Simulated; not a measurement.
TiAl₃: geometry relaxation

The run: geometry relaxation of TiAl₃ (I4/mmm, 4 atoms in the cell). Method and program: DFT LDA, scalar-relativistic, plane waves, PAW, no spin polarisation.

The structure derives from a Materials Project entry. It belongs to a series of runs on one base structure; here: cell and atoms relaxed tightly for response. Figures and captions count atoms from 1; the log counts them from 0 in places.

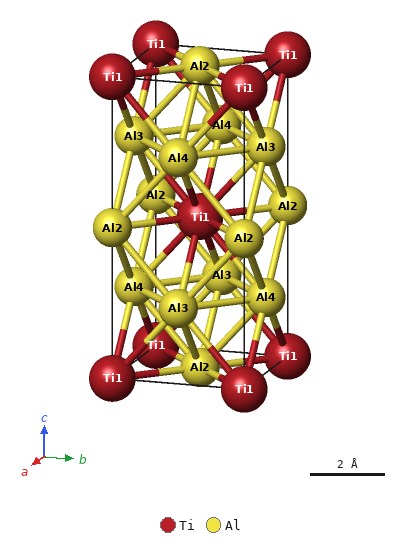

Fig. 1: The structure as given in the input (ball-and-stick view of the cell 2 times as large as that of the calculation, set on its symmetry axes, seen slightly off an axis; atoms are numbered from 1 in the order of the input).

**Results in brief**

| quantity | value |
| --- | --- |
| outcome | converged |
| space group (tolerance 0.01 Å) | I4/mmm (139) |
| electrons treated | 21 |
| free energy | −3990.6686 eV |
| Fermi energy | 9.852 eV |
| gap on the k-point mesh | none (metallic) |
| pressure | 0.01 GPa |
| final volume | 60.64 Å³ |
| largest force (length of the vector) at the end | under 0.001 eV/Å |
| final cell | a = 5.008 Å, b = 5.008 Å, c = 5.008 Å, α = 135.59°, β = 135.59°, γ = 64.61° |
| hardware | 1 thread of Intel Xeon @ 2.50GHz (Skylake/Cascade Lake), 189 GiB of memory available, shared host |
| wall time | 3.9 min |
| peak memory | 0.61 GiB |

**Notes**

Results for this metal are sensitive to the k-point mesh.

**The input**
```yaml
crystal:
  lattice:
    - [-1.8896462698, 1.8896462698, 4.2423665076]
    - [1.8896462698, -1.8896462698, 4.2423665076]
    - [1.8896462698, 1.8896462698, -4.2423665076]
  atoms:
    - { symbol: Ti, position: [0.0, 0.0, 0.0] }
    - { symbol: Al, position: [0.5, 0.5, 0.0] }
    - { symbol: Al, position: [0.75, 0.25, 0.5] }
    - { symbol: Al, position: [0.25, 0.75, 0.5] }
basis:
  ecutwfc: 420
kpoints:
  mp_grid: { grid: [16, 16, 16] }
hamiltonian:
  xc: lda
scf:
  occupations: { method: fermi_dirac, width: 0.15 }
output:
  forces: true
  stress: true
  eigenvalues: true
relax:
  adjacent_minimum: "off"
  f_tol: 0.001
  max_steps: 60
  cell: { stress_tol: 0.01 }
```

Launched with:
```bash
dft run input.yaml --threads 1 --pin off --max-ram 3072MiB --backend cpu --events-out ev --progress --plain --runs-dir out
```

**The program's output**
```
band count auto-derived: 16 (N_el = 21.0; filled up to band 11; 15 by the electrons, moments and atoms)
Engine: dft, x86_64-unknown-linux-gnu
Pseudopotentials: kind: paw
Pseudopotential: Ti, paw, valence charge 12, recommended cutoff 420 eV (normal), Ti.paw
Pseudopotential: Al, paw, valence charge 3, recommended cutoff 420 eV (normal), Al.paw
Functional definition: SPW92
  exchange = slater_x
  correlation = pw_c
Crystal: 4 atoms, lattice volume = 60.594 Å³
Basis set: ecut = 420 eV, 1195 PW (Γ)
Bands: 16, of which v1, the nominal top of the filled ones, is band 11 counted from 1 (10 counted from 0)
Symmetry: 16 space group operations
Space group: I4/mmm (ITA 139), of the structure as read, at distance tolerance 3.9e-5 Å
k-points: 349 of 4096
Non-local potential: Ti, projectors of the file, l = 0: 3, l = 1: 2, l = 2: 3, l = 3: 1
Non-local potential: Al, projectors of the file, l = 0: 2, l = 1: 2, l = 2: 1
PAW form: soft (Blöchl's): semilocal exchange-correlation on the pseudo side does not see the compensation charge
PAW frozen core: Ti, regenerated for the run's functional, and the local potential with it (the file was generated under x = pbe(κ = 0.804, μ = 0.2195149727645171), c = pbe(β = 0.06672455060314922))
PAW frozen core: Al, regenerated for the run's functional, and the local potential with it (the file was generated under x = pbe(κ = 0.804, μ = 0.2195149727645171), c = pbe(β = 0.06672455060314922))
PAW one-centre angular grid: Ti, 590 points (default); XC on 64 Gauss nodes
PAW one-centre angular grid: Al, 110 points (default); XC on 64 Gauss nodes
Initial density: superposition of atomic densities (neutral atoms: chi_scale 0, normalization atom), corrected by the library's trained network
Initial wavefunctions: pseudopotential atomic-orbital guess
Functional: x = slater, c = lda
SCF iter   1: F=—  HF=-3990.670710 eV  |F-HF|=—  |Δ(HF+E_count)|=         —  Δρ=4.11e-3  dr2=8.52e-3  ethr=1.77e-3  ⟨swp⟩=5.4  Hψ=31680  notcnv=0
preconditioner: auto → Kerker (q_TF=auto, 2.287 Å⁻¹)  [metal: Δε(μ)=0.003 eV  Ē_g=6.014 eV  σ=0.150 eV  W_gap=0.00  n_scr=10 (ndim 8)  ℏωp=17.2 eV  f_vac=0.000  D(μ)=1.72/eV (n_scr^D=10)]
SCF iter   2: F=—  HF=-3990.669108 eV  |F-HF|=—  |Δ(HF+E_count)|=   1.60e-3  Δρ=2.46e-3  dr2=3.38e-3  ethr=4.06e-5  ⟨swp⟩=1.0  Hψ=8376  notcnv=0
SCF iter   3: F=—  HF=-3990.668217 eV  |F-HF|=—  |Δ(HF+E_count)|=   8.91e-4  Δρ=2.88e-4  dr2=7.35e-5  ethr=1.61e-5  ⟨swp⟩=2.1  Hψ=7822  notcnv=0
SCF iter   4: F=—  HF=-3990.668193 eV  |F-HF|=—  |Δ(HF+E_count)|=   2.43e-5  Δρ=5.74e-5  dr2=2.44e-6  ethr=3.50e-7  ⟨swp⟩=2.3  Hψ=6817  notcnv=0
SCF iter   5: F=—  HF=-3990.668193 eV  |F-HF|=—  |Δ(HF+E_count)|=   2.23e-7  Δρ=1.84e-5  dr2=2.23e-7  ethr=1.16e-8  ⟨swp⟩=2.0  Hψ=6243  notcnv=0
SCF iter   6: F=-3990.668193 eV  HF=-3990.668193 eV  |F-HF|=7.15e-9  |Δ(HF+E_count)|=   4.94e-8  Δρ=3.42e-6  dr2=8.00e-9  ethr=4.76e-10  ⟨swp⟩=4.2  Hψ=17392  notcnv=0
SCF 1 converged in 6 iterations: F = -3990.668193 eV  dr2 = 8.00e-9
  greatest PAW one-centre occupation: 0.999 electrons in one spin orbital (limit 2), on the Ti atom at site 0 (counted from 0), in its partial waves of l = 0
relax step   1: F+E_penalty+E_count = -3990.66819260 eV  Δ(F+E_penalty+E_count) = +0.000e0 eV  max|allowed force component| = 1.908e-17 eV/Å  Δτ_max = 0.0000 Å  P = +0.116 GPa  Ω = 60.594 Å³  (6 SCF iters, dr2 threshold 1.00e-7 eV, accepted)
Crystal: 4 atoms, lattice volume = 60.613 Å³
Basis set: ecut = 420 eV, 1187 PW (Γ)
Initial density: handed on by an earlier stage of this run
Initial wavefunctions: those handed on with the density
iter 1 solved again at ethr=3.19e-7 eV; its pass at ethr=3.10e-3 eV (dr2=6.70e-5 eV) is discarded
SCF iter   1: F=—  HF=-3990.668538 eV  |F-HF|=—  |Δ(HF+E_count)|=         —  Δρ=3.23e-4  dr2=8.04e-5  ethr=3.19e-7  ⟨swp⟩=2.0  Hψ=32627  notcnv=0
preconditioner: auto → Kerker (q_TF=auto, 2.286 Å⁻¹)  [metal: Δε(μ)=0.006 eV  Ē_g=6.013 eV  σ=0.150 eV  W_gap=0.01  n_scr=10 (ndim 8)  ℏωp=17.2 eV  f_vac=0.000  D(μ)=1.74/eV (n_scr^D=10)]
SCF iter   2: F=—  HF=-3990.668523 eV  |F-HF|=—  |Δ(HF+E_count)|=   1.51e-5  Δρ=1.76e-4  dr2=2.64e-5  ethr=3.19e-7  ⟨swp⟩=1.0  Hψ=5584  notcnv=0
SCF iter   3: F=—  HF=-3990.668516 eV  |F-HF|=—  |Δ(HF+E_count)|=   7.49e-6  Δρ=2.14e-5  dr2=5.75e-7  ethr=1.26e-7  ⟨swp⟩=2.6  Hψ=7776  notcnv=0
iter 4 did not close the SCF: its close was put off for the readings that it lacked (scf_convergence_deferred on its scf_iter line)
SCF iter   4: F=-3990.668515 eV  HF=-3990.668515 eV  |F-HF|=7.52e-9  |Δ(HF+E_count)|=   1.83e-7  Δρ=5.53e-6  dr2=1.39e-8  ethr=2.74e-9  ⟨swp⟩=2.1  Hψ=7330  notcnv=0
iter 5 did not close the SCF: its close was put off for the readings that it lacked (scf_convergence_deferred on its scf_iter line)
SCF iter   5: F=-3990.668515 eV  HF=-3990.668515 eV  |F-HF|=3.42e-10  |Δ(HF+E_count)|=   3.15e-9  Δρ=1.02e-6  dr2=5.16e-10  ethr=6.63e-11  ⟨swp⟩=2.5  Hψ=8355  notcnv=0
SCF iter   6: F=-3990.668515 eV  HF=-3990.668515 eV  |F-HF|=1.09e-11  |Δ(HF+E_count)|=  1.06e-10  Δρ=2.33e-7  dr2=2.18e-11  ethr=2.46e-12  ⟨swp⟩=1.0  Hψ=16561  notcnv=0
SCF 2 converged in 6 iterations: F = -3990.668515 eV  dr2 = 2.18e-11
relax step   2: F+E_penalty+E_count = -3990.66851537 eV  Δ(F+E_penalty+E_count) = -3.228e-4 eV  max|allowed force component| = 1.214e-17 eV/Å  Δτ_max = 0.0000 Å  P = +0.062 GPa  Ω = 60.613 Å³  energy of the carried Pulay correction = -4.745e-6 eV  (6 SCF iters, dr2 threshold 3.52e-7 eV, accepted)
Crystal: 4 atoms, lattice volume = 60.644 Å³
Basis set: ecut = 420 eV, 1203 PW (Γ)
iter 1 solved again at ethr=1.52e-8 eV; its pass at ethr=3.10e-3 eV (dr2=3.18e-6 eV) is discarded
SCF iter   1: F=—  HF=-3990.668549 eV  |F-HF|=—  |Δ(HF+E_count)|=         —  Δρ=8.04e-5  dr2=4.28e-6  ethr=1.52e-8  ⟨swp⟩=2.0  Hψ=32122  notcnv=0
preconditioner: auto → Kerker (q_TF=auto, 2.286 Å⁻¹)  [metal: Δε(μ)=0.005 eV  Ē_g=6.011 eV  σ=0.150 eV  W_gap=0.01  n_scr=10 (ndim 8)  ℏωp=17.2 eV  f_vac=0.000  D(μ)=1.74/eV (n_scr^D=10)]
SCF iter   2: F=—  HF=-3990.668548 eV  |F-HF|=—  |Δ(HF+E_count)|=   9.26e-7  Δρ=4.44e-5  dr2=1.40e-6  ethr=1.52e-8  ⟨swp⟩=1.0  Hψ=5584  notcnv=0
iter 3 did not close the SCF: its close was put off for the readings that it lacked (scf_convergence_deferred on its scf_iter line)
SCF iter   3: F=-3990.668547 eV  HF=-3990.668547 eV  |F-HF|=2.02e-8  |Δ(HF+E_count)|=   4.41e-7  Δρ=5.73e-6  dr2=3.21e-8  ethr=6.66e-9  ⟨swp⟩=2.5  Hψ=7810  notcnv=0
iter 4 did not close the SCF: its close was put off for the readings that it lacked (scf_convergence_deferred on its scf_iter line)
SCF iter   4: F=-3990.668547 eV  HF=-3990.668547 eV  |F-HF|=3.29e-10  |Δ(HF+E_count)|=   1.08e-8  Δρ=1.21e-6  dr2=6.14e-10  ethr=1.53e-10  ⟨swp⟩=2.2  Hψ=7471  notcnv=0
iter 5 did not close the SCF: its close was put off for the readings that it lacked (scf_convergence_deferred on its scf_iter line)
SCF iter   5: F=-3990.668547 eV  HF=-3990.668547 eV  |F-HF|=2.36e-11  |Δ(HF+E_count)|=  1.92e-10  Δρ=2.43e-7  dr2=3.23e-11  ethr=2.92e-12  ⟨swp⟩=2.6  Hψ=9220  notcnv=0
SCF iter   6: F=-3990.668547 eV  HF=-3990.668547 eV  |F-HF|=3.18e-12  |Δ(HF+E_count)|=  7.73e-12  Δρ=6.24e-8  dr2=1.80e-12  ethr=1.00e-12  ⟨swp⟩=1.0  Hψ=12564  notcnv=0
SCF 3 converged in 6 iterations: F = -3990.668547 eV  dr2 = 1.80e-12
relax step   3: F+E_penalty+E_count = -3990.66854715 eV  Δ(F+E_penalty+E_count) = -3.178e-5 eV  max|allowed force component| = 1.388e-17 eV/Å  Δτ_max = 0.0000 Å  P = +0.006 GPa  Ω = 60.644 Å³  energy of the carried Pulay correction = -1.854e-5 eV  (6 SCF iters, dr2 threshold 1.24e-7 eV, accepted)
Initial wavefunctions: pseudopotential atomic-orbital guess (no wavefunctions were taken with the density)
iter 1 solved again at ethr=1.18e-7 eV; its pass at ethr=3.10e-3 eV (dr2=2.49e-5 eV) is discarded
SCF iter   1: F=—  HF=-3990.668565 eV  |F-HF|=—  |Δ(HF+E_count)|=         —  Δρ=1.87e-5  dr2=5.21e-9  ethr=1.18e-7  ⟨swp⟩=2.4  Hψ=44963  notcnv=0
eigensolver tolerance schedule: the retry pair's looser diagonalisation over-reported the residual by 4768.70 of it (diagonalisation noise at 0.22 of the residual, at the tolerance the schedule requests for it); recorded, not acted on — ethr = c·dr2/N_el stays at c = 1.0e-1
SCF iter   2: F=—  HF=-3990.668564 eV  |F-HF|=—  |Δ(HF+E_count)|=   5.96e-7  Δρ=9.46e-6  dr2=1.37e-9  ethr=2.48e-11  ⟨swp⟩=2.1  Hψ=7604  notcnv=0
iter 3 did not close the SCF: its close was put off for the readings that it lacked (scf_convergence_deferred on its scf_iter line)
SCF iter   3: F=-3990.668564 eV  HF=-3990.668564 eV  |F-HF|=4.55e-13  |Δ(HF+E_count)|=   3.31e-8  Δρ=8.09e-8  dr2=1.21e-12  ethr=6.51e-12  ⟨swp⟩=1.0  Hψ=5584  notcnv=0
iter 4 did not close the SCF: its close was put off for the readings that it lacked (scf_convergence_deferred on its scf_iter line)
SCF iter   4: F=-3990.668564 eV  HF=-3990.668564 eV  |F-HF|=9.09e-13  |Δ(HF+E_count)|=  1.82e-12  Δρ=2.52e-8  dr2=1.39e-13  ethr=1.00e-12  ⟨swp⟩=1.0  Hψ=5584  notcnv=0
iter 5 did not close the SCF: its close was put off for the readings that it lacked (scf_convergence_deferred on its scf_iter line)
SCF iter   5: F=-3990.668564 eV  HF=-3990.668564 eV  |F-HF|=4.55e-13  |Δ(HF+E_count)|=  4.55e-13  Δρ=4.14e-9  dr2=7.24e-15  ethr=1.00e-12  ⟨swp⟩=1.0  Hψ=5584  notcnv=0
iter 6 did not close the SCF: its close was put off for the readings that it lacked (scf_convergence_deferred on its scf_iter line)
SCF iter   6: F=-3990.668564 eV  HF=-3990.668564 eV  |F-HF|=0.00e0  |Δ(HF+E_count)|=  4.55e-13  Δρ=8.79e-10  dr2=4.63e-16  ethr=1.00e-12  ⟨swp⟩=1.0  Hψ=5584  notcnv=0
SCF iter   7: F=-3990.668564 eV  HF=-3990.668564 eV  |F-HF|=0.00e0  |Δ(HF+E_count)|=    0.00e0  Δρ=2.95e-10  dr2=7.54e-17  ethr=1.00e-12  ⟨swp⟩=1.5  Hψ=13654  notcnv=0
SCF 4 converged in 7 iterations: F = -3990.668564 eV  dr2 = 7.54e-17
relax step   4: F+E_penalty+E_count = -3990.66856394 eV  Δ(F+E_penalty+E_count) = -1.679e-5 eV  max|allowed force component| = 2.082e-17 eV/Å  Δτ_max = 0.0000 Å  P = +0.007 GPa  Ω = 60.644 Å³  stress off target by 8.03e-3 GPa  SCF on the basis re-selected at this cell (its energy is not comparable with the rows above)  (7 SCF iters)
```

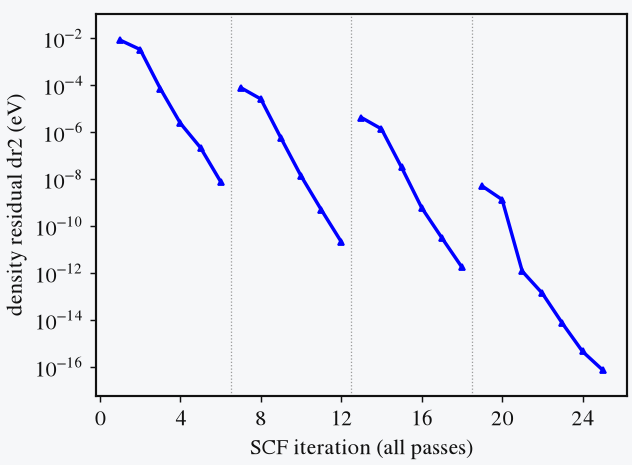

Fig. 2: Convergence of the self-consistent field: density residual dr2 against the SCF iteration. The dotted lines part the SCF passes of the relaxation: geometry steps, rejected trials and re-solves on a re-selected basis. The passes take 6, 6, 6 and 7 iterations.

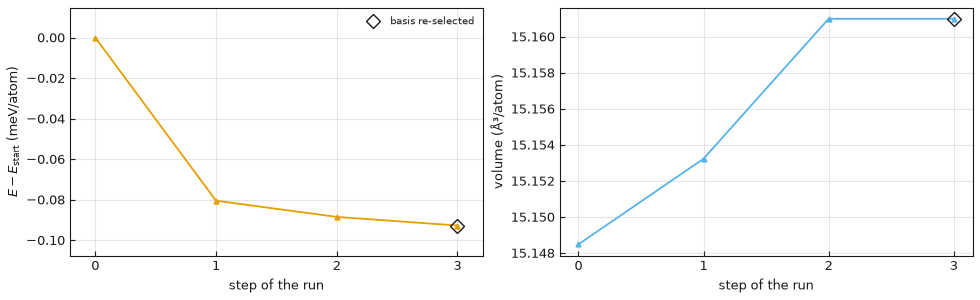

Fig. 3: Progress of the relaxation, step by step (the first geometry is step 0 here and step 1 in the log). No atom moves by more than 0.005 Å relative to the cell. The energy falls by 0.1 meV per atom in 2 geometry steps. All forces vanish by symmetry, so only the cell relaxes. The pressure goes from 0.12 to 0.01 GPa. A last SCF at the same geometry on a re-selected plane-wave basis shifts the energy by next to nothing (0.0 meV per atom).

```
basis re-selected at this cell: Δ(F+E_penalty+E_count) = -1.679e-5 eV, ΔP = +0.001 GPa vs the last step (what re-selecting the basis moved, of the pressure what is left beyond the Pulay correction that the steps carried, after the strain that the cell walked since its last selection, with what the two solves' SCF thresholds leave and, on support functions, any second-order correction that the steps lacked; it is no measure of the basis error at this ecutwfc). This SCF's stress stands 8.03e-3 GPa from its target on what of the cell is left free (relax.cell.stress_tol is 1.00e-2 GPa) and its largest allowed force component is 2.08e-17 eV/Å (relax.f_tol is 1.00e-3 eV/Å): within both
SCF converged after 7 iterations
Free energy (F): -3990.668564 eV
Harris-Foulkes:  -3990.668564 eV  (|F-HF|=0.00e0)
Internal energy: -3990.538263 eV  (E = F + TS)
E sigma→0 (E₀):  -3990.603413 eV
Entropy (-TS):   -0.130301 eV (-32.575 meV/atom)
Fermi energy:    9.851693 eV
--- Per-component energies (eV) ---
  E_band       = -144.311755
  E_kinetic    = 346.711623
  E_local      = -1179.283259  (includes V_loc(G=0)·N_el)
  E_nonlocal   = 46.604602
  E_hartree    = 519.847649
  E_xc         = -217.160781
  E_vxc        = -212.692263  (∫ρ·V_xc dr)
  E_paw        = -2330.273731  (= ΣΔE_a)
  E_vpaw       = -185.347843  (= ΣTr[D̂ρ^β])
  E_aug_tail   = 0.000087  (compensation charges beyond the density's cutoff)
  E_ewald      = -1177.477553
  E_core_change = 0.493100  (= ΣΔE_core)
  E_smearing   = -0.130301  (= −TS)
  E_closure    = 0.000000  (closes the sum)
  Σ components = -3990.668564   (vs F -3990.668564, Δ=0.00e0)
--- Forces (eV/Å), atoms counted from 1 ---
  atom   1  Ti     0.00000000     0.00000000     0.00000000
  atom   2  Al    -0.00000000    -0.00000000     0.00000000
  atom   3  Al     0.00000000     0.00000000     0.00000000
  atom   4  Al    -0.00000000     0.00000000    -0.00000000
  max |Σ_I F_I| component: 5.55e-17 eV/Å
--- Stress (GPa, compression-positive) ---
        0.008032       0.000000       0.000000
        0.000000       0.008032      -0.000000
        0.000000      -0.000000       0.004352
  P = ⅓ Tr σ = 0.0068 GPa (0.068 kbar)
--- Band table (eV; the first three rows and the last of 349) ---
  k-point 0: bands = ["-45.9192", "-22.5575", "-22.5575", "-22.4814", "-0.4221", "6.9306", "7.2099", "8.3442", "8.5598", "8.5598", "10.6844", "11.6514", "11.6514", "12.1201", "12.3949", "13.7907"]
  k-point 1: bands = ["-45.9190", "-22.5588", "-22.5586", "-22.4812", "-0.3386", "7.0016", "7.1470", "8.2615", "8.3054", "8.5771", "10.2979", "11.7384", "11.7766", "11.9732", "12.6343", "13.7849"]
  k-point 2: bands = ["-45.9187", "-22.5624", "-22.5617", "-22.4807", "-0.0896", "6.9831", "7.2028", "7.7335", "8.0568", "8.6083", "9.5184", "11.7929", "11.9263", "11.9369", "12.9867", "13.7162"]
  k-point 348: bands = ["-45.9190", "-22.5578", "-22.5578", "-22.4853", "1.2410", "2.1520", "7.7491", "8.9286", "8.9286", "9.5768", "10.5315", "10.5315", "10.8129", "12.9711", "14.7722", "16.0766"]
--- Relaxed structure (3 steps of the walk, 3 accepted, 1 SCFs on fresh bases) ---
  F+E_penalty+E_count = -3990.66856394 eV   max|allowed force component| = 2.082e-17 eV/Å   (the final SCF, on the basis selected at the relaxed cell)
  cell:  # Å, volume = 60.6440 Å³
    - [-1.892577095864214, 1.892577095864214, 4.232729328919758]
    - [1.892577095864214, -1.892577095864214, 4.232729328919758]
    - [1.892577095864214, 1.892577095864214, -4.232729328919758]
  atoms:
    - { symbol: Ti, position: [-2.0719435546355415e-35, 2.4803728216077026e-35, -6.593953756241955e-37] }
    - { symbol: Al, position: [0.5000000000000001, 0.5000000000000001, -2.7219636105558733e-34] }
    - { symbol: Al, position: [0.75, 0.25000000000000006, 0.5] }
    - { symbol: Al, position: [0.25000000000000006, 0.75, 0.5] }
```

**Trajectory as extended XYZ (Å, eV, eV/Å), 4 frames, from step=1 to step=4**
```
4
Lattice="-1.8896 1.8896 4.2424 1.8896 -1.8896 4.2424 1.8896 1.8896 -4.2424" Properties=species:S:1:pos:R:3:forces:R:3 step=1 energy=-3990.66819 pressure_GPa=0.12
Ti    0.0000    0.0000    0.0000    0.0000   0.0000   0.0000
Al    0.0000    0.0000    4.2424    0.0000   0.0000   0.0000
Al    0.0000    1.8896    2.1212    0.0000   0.0000   0.0000
Al    1.8896    0.0000    2.1212    0.0000   0.0000   0.0000
4
Lattice="-1.8931 1.8931 4.2284 1.8931 -1.8931 4.2284 1.8931 1.8931 -4.2284" Properties=species:S:1:pos:R:3:forces:R:3 step=2 energy=-3990.66851 pressure_GPa=0.06
Ti    0.0000    0.0000    0.0000    0.0000   0.0000   0.0000
Al    0.0000    0.0000    4.2284    0.0000   0.0000   0.0000
Al    0.0000    1.8931    2.1142    0.0000   0.0000   0.0000
Al    1.8931    0.0000    2.1142    0.0000   0.0000   0.0000
4
Lattice="-1.8926 1.8926 4.2327 1.8926 -1.8926 4.2327 1.8926 1.8926 -4.2327" Properties=species:S:1:pos:R:3:forces:R:3 step=3 energy=-3990.66855 pressure_GPa=0.01
Ti    0.0000    0.0000    0.0000    0.0000   0.0000   0.0000
Al    0.0000    0.0000    4.2327    0.0000   0.0000   0.0000
Al    0.0000    1.8926    2.1164    0.0000   0.0000   0.0000
Al    1.8926    0.0000    2.1164    0.0000   0.0000   0.0000
4
Lattice="-1.8926 1.8926 4.2327 1.8926 -1.8926 4.2327 1.8926 1.8926 -4.2327" Properties=species:S:1:pos:R:3:forces:R:3 step=4 energy=-3990.66856 pressure_GPa=0.01
Ti    0.0000    0.0000    0.0000    0.0000   0.0000   0.0000
Al    0.0000    0.0000    4.2327    0.0000   0.0000   0.0000
Al    0.0000    1.8926    2.1164    0.0000   0.0000   0.0000
Al    1.8926    0.0000    2.1164    0.0000   0.0000   0.0000
```
